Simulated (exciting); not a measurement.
**AlBO3: the O K edge from the Bethe–Salpeter equation**

Aim: the O K absorption edge of AlBO3 with the electron–hole interaction treated explicitly, and what each term of the kernel does.

Main program and level: exciting sodium; X-ray absorption, core-level Bethe-Salpeter equation, exchange and statically screened direct term, Tamm-Dancoff, all-electron LAPW+lo LDA.

**1. The starting structure**

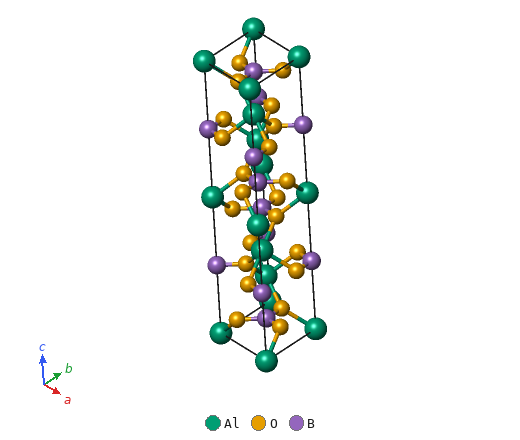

Start, viewed slightly off an axis; aluminium teal, oxygen orange, boron purple. This picture shows the conventional cell, with its axes. Bonds to atoms that aren't drawn are left out. Some periodic images of atoms are drawn too.

Structure file:

```cif
data_structure
_symmetry_space_group_name_H-M 'P 1'
_symmetry_Int_Tables_number 1
_cell_length_a 5.2568
_cell_length_b 5.2568
_cell_length_c 5.2568
_cell_angle_alpha 50.248
_cell_angle_beta 50.248
_cell_angle_gamma 50.248
_cell_volume 79.06
loop_
_atom_site_label
_atom_site_type_symbol
_atom_site_fract_x
_atom_site_fract_y
_atom_site_fract_z
_atom_site_occupancy
Al1 Al 0.50000 0.50000 0.50000 1
Al2 Al 0.00000 0.00000 0.00000 1
O3 O 0.44098 0.75000 0.05902 1
O4 O 0.75000 0.05902 0.44098 1
O5 O 0.05902 0.44098 0.75000 1
O6 O 0.55902 0.25000 0.94098 1
O7 O 0.25000 0.94098 0.55902 1
O8 O 0.94098 0.55902 0.25000 1
B9 B 0.75000 0.75000 0.75000 1
B10 B 0.25000 0.25000 0.25000 1
```

Differences between curves are given as r.m.s. difference over r.m.s. height.

**2. The self-consistent potential**

The species files are the program's own, with muffin-tin radii set in the input.

The input, input.xml:

```
<input>
  <title>AlBO3</title>
  <structure speciespath="." autormt="false" epslat="1.0e-5">
    <crystal>
      <basevect>4.2176797368 2.4350785314 8.6580951928</basevect>
      <basevect>-4.2176797368 2.4350785314 8.6580951928</basevect>
      <basevect>0.0000000000 -4.8701570628 8.6580951928</basevect>
    </crystal>
    <species speciesfile="Al.xml" rmt="1.833">
      <atom coord="0.5000000000 0.5000000000 0.5000000000"/>
      <atom coord="0.0000000000 0.0000000000 0.0000000000"/>
    </species>
    <species speciesfile="O.xml" rmt="1.264">
      <atom coord="0.4409800000 0.7500000000 0.0590200000"/>
      <atom coord="0.7500000000 0.0590200000 0.4409800000"/>
      <atom coord="0.0590200000 0.4409800000 0.7500000000"/>
      <atom coord="0.5590200000 0.2500000000 0.9409800000"/>
      <atom coord="0.2500000000 0.9409800000 0.5590200000"/>
      <atom coord="0.9409800000 0.5590200000 0.2500000000"/>
    </species>
    <species speciesfile="B.xml" rmt="1.264">
      <atom coord="0.7500000000 0.7500000000 0.7500000000"/>
      <atom coord="0.2500000000 0.2500000000 0.2500000000"/>
    </species>
  </structure>
  <groundstate do="fromscratch" xctype="LDA_PW" ngridk="3 3 3" rgkmax="6.5" gmaxvr="14" nempty="8" swidth="0.001" maxscl="100" epsengy="1e-5"/>
</input>
```

Started as:

```sh
> OMP_NUM_THREADS=1 mpirun -n 4 exciting
```

The program printed:

```text
EXCITING SODIUM started
********************************************************************************
* Ground-state run starting from atomic densities                              *
********************************************************************************
+ Starting initialization                                                      +
 Lattice vectors (cartesian) :
      4.2176797368      2.4350785314      8.6580951928
     -4.2176797368      2.4350785314      8.6580951928
      0.0000000000     -4.8701570628      8.6580951928
 Reciprocal lattice vectors (cartesian) :
      0.7448627799      0.4300467265      0.2419002166
     -0.7448627799      0.4300467265      0.2419002166
     -0.0000000000     -0.8600934530      0.2419002166
 Unit cell volume                           :     533.5316378954
 Brillouin zone volume                      :       0.4649212827
 Species :    1 (Al)
     parameters loaded from                 :    Al.xml
     name                                   :    aluminium
     nuclear charge                         :     -13.00000000
     electronic charge                      :      13.00000000
     atomic mass                            :   49184.33493000
     muffin-tin radius                      :       1.83300000
     # of radial points in muffin-tin       :     300
     atomic positions (lattice) :
       1 :   0.00000000  0.00000000  0.00000000
       2 :   0.50000000  0.50000000  0.50000000
 Species :    2 (O)
     parameters loaded from                 :    O.xml
     name                                   :    oxygen
     nuclear charge                         :      -8.00000000
     electronic charge                      :       8.00000000
     atomic mass                            :   29165.12203000
     muffin-tin radius                      :       1.26400000
     # of radial points in muffin-tin       :     250
     atomic positions (lattice) :
       1 :   0.94098000  0.25000000  0.55902000
       2 :   0.25000000  0.55902000  0.94098000
       3 :   0.55902000  0.94098000  0.25000000
       4 :   0.05902000  0.75000000  0.44098000
       5 :   0.75000000  0.44098000  0.05902000
       6 :   0.44098000  0.05902000  0.75000000
 Species :    3 (B)
     parameters loaded from                 :    B.xml
     name                                   :    boron
     nuclear charge                         :      -5.00000000
     electronic charge                      :       5.00000000
     atomic mass                            :   19707.24741000
     muffin-tin radius                      :       1.26400000
     # of radial points in muffin-tin       :     250
     atomic positions (lattice) :
       1 :   0.25000000  0.25000000  0.25000000
       2 :   0.75000000  0.75000000  0.75000000
 Total number of atoms per unit cell        :      10
 Spin treatment                             :    spin-unpolarised
 Number of Bravais lattice symmetries       :      12
 Number of crystal symmetries               :      12
 k-point grid                               :       3    3    3
 Total number of k-points                   :       6
 k-point set is reduced with crystal symmetries
 R^MT_min * |G+k|_max (rgkmax)              :       6.50000000
 Species with R^MT_min                      :       2 (O)
 Maximum |G+k| for APW functions            :       5.14240506
 Maximum |G| for potential and density      :      14.00000000
 G-vector grid sizes                        :      45    45    45
 Total number of G-vectors                  :   24699
 Maximum angular momentum used for
     APW functions                          :       8
     computing H and O matrix elements      :       8
     potential and density                  :       8
     inner part of muffin-tin               :       2
 Total nuclear charge                       :     -84.00000000
 Total electronic charge                    :      84.00000000
 Total core charge                          :      24.00000000
 Total valence charge                       :      60.00000000
 Number of empty states                     :       8
 Total number of valence states             :      39
 Maximum Hamiltonian size                   :    1276
 Maximum number of plane-waves              :    1230
 Total number of local-orbitals             :      46
 Exchange-correlation type                  :       3
     Perdew-Wang, Phys. Rev. B 45, 13244 (1992)
 Smearing scheme                            :    Gaussian
 Smearing width                             :       0.00100000
 Using multisecant Broyden potential mixing
+ Ending initialization                                                        +
********************************************************************************
* Groundstate module started                                                   *
********************************************************************************
 Output level for this task is set to normal
+ Self-consistent loop started                                                 +
 Density and potential initialised from atomic data
+ SCF iteration number :    1                                                  +
 Total energy                               :      -993.98464168
 _______________________________________________________________
 Fermi energy                               :         0.26392218
 Kinetic energy                             :       977.23275741
 Coulomb energy                             :     -1877.92955914
 Exchange energy                            :       -87.19602692
 Correlation energy                         :        -6.09181303
 DOS at Fermi energy (states/Ha/cell)       :         0.00000000
 Electron charges :
     core                                   :        24.00000000
     core leakage                           :         0.01292217
     valence                                :        60.00000000
     interstitial                           :        18.71373916
     charge in muffin-tin spheres :
                  atom     1    Al          :        10.50617932
                  atom     2    Al          :        10.50617932
                  atom     3     O          :         6.42985348
                  atom     4     O          :         6.42985348
                  atom     5     O          :         6.42985348
                  atom     6     O          :         6.42985348
                  atom     7     O          :         6.42985348
                  atom     8     O          :         6.42985348
                  atom     9     B          :         2.84739066
                  atom    10     B          :         2.84739066
     total charge in muffin-tins            :        65.28626084
     total charge                           :        84.00000000
 Estimated fundamental gap                  :         0.29448394
        valence-band maximum at    1      0.0000  0.0000  0.0000
     conduction-band minimum at    1      0.0000  0.0000  0.0000
[... further iterations ...]
| Convergence targets achieved. Performing final SCF iteration                 +
 Total energy                               :      -982.55295816
 _______________________________________________________________
 Fermi energy                               :         0.31631756
 Kinetic energy                             :       980.41403574
 Coulomb energy                             :     -1870.96902476
 Exchange energy                            :       -85.95677067
 Correlation energy                         :        -6.04119847
 DOS at Fermi energy (states/Ha/cell)       :         0.00000000
 Electron charges :
     core                                   :        24.00000000
     core leakage                           :         0.01253012
     valence                                :        60.00000000
     interstitial                           :        20.38899328
     charge in muffin-tin spheres :
                  atom     1    Al          :        10.66813562
                  atom     2    Al          :        10.66813562
                  atom     3     O          :         6.06805449
                  atom     4     O          :         6.06805449
                  atom     5     O          :         6.06805449
                  atom     6     O          :         6.06805449
                  atom     7     O          :         6.06805449
                  atom     8     O          :         6.06805449
                  atom     9     B          :         2.93320426
                  atom    10     B          :         2.93320426
     total charge in muffin-tins            :        63.61100672
     total charge                           :        84.00000000
 Estimated fundamental gap                  :         0.21219753
        valence-band maximum at    1      0.0000  0.0000  0.0000
     conduction-band minimum at    5      0.3333  0.3333  0.3333
+ Self-consistent loop stopped                                                 +
 STATE.OUT is written
********************************************************************************
* Groundstate module stopped                                                   *
********************************************************************************
 Total time spent (seconds)                 :       132.96
- CAUTION! Warnings have been written in file WARNING.OUT !                    -
| EXCITING SODIUM stopped                                                      =
```

Run time: 2.2 min. Hardware: 4 MPI ranks of Arm Neoverse V1, shared host.

The warnings file holds hints only, no warning.

The mesh shows a gap of 5.77 eV. Core levels (Dirac, from the valence top):

| atom | level | energy (eV) |
| --- | --- | --- |
| Al | 1s1/2 | -1496.9 |
| Al | 2s1/2 | -100.1 |
| O | 1s1/2 | -500.2 |
| B | 1s1/2 | -170.2 |

**3. A richer basis for the empty states**

Each species file gets more local orbitals, built from u and its energy derivative at 0.15 Ha and u at 0.9 Ha.

input.xml is that of step 2.

The input, SPECIES.xml, added lines:

```
<lo l="L">  <!-- L = 0, 1, 2 -->
  <wf matchingOrder="0" trialEnergy="0.1500" searchE="false"/>
  <wf matchingOrder="1" trialEnergy="0.1500" searchE="false"/>
  <wf matchingOrder="0" trialEnergy="0.9000" searchE="false"/>
</lo>
```

Started as:

```sh
> OMP_NUM_THREADS=1 mpirun -n 4 exciting
```

The program printed:

```text
EXCITING SODIUM started
********************************************************************************
* Ground-state run starting from atomic densities                              *
********************************************************************************
+ Starting initialization                                                      +
[... lattice and species ...]
 Spin treatment                             :    spin-unpolarised
 Number of Bravais lattice symmetries       :      12
[...]
+ Self-consistent loop stopped                                                 +
 STATE.OUT is written
********************************************************************************
* Groundstate module stopped                                                   *
********************************************************************************
 Total time spent (seconds)                 :       145.70
- CAUTION! Warnings have been written in file WARNING.OUT !                    -
| EXCITING SODIUM stopped                                                      =
[key lines of the parts left out:]
Total energy                               :      -982.55522411
Fermi energy                               :         0.31660172
```

It took 2.5 min on 4 MPI ranks.

Against the first ground state the total energy moves by -6 meV an atom and the gap by 0.00 eV.

(Continued in part 2 of 3.)

[Banner, clock and machine lines of the logs are left out without a mark of their own.]

[Logs are printed without paths, hosts, clocks, repeated set-up lines and the standing remarks that a program may print on its own settings, such as how far it seeks lower states.]

[Hosts, paths, dates, database ids (printed as entryN), source tags and the programs' standing remarks are cut or masked in the printed files.]
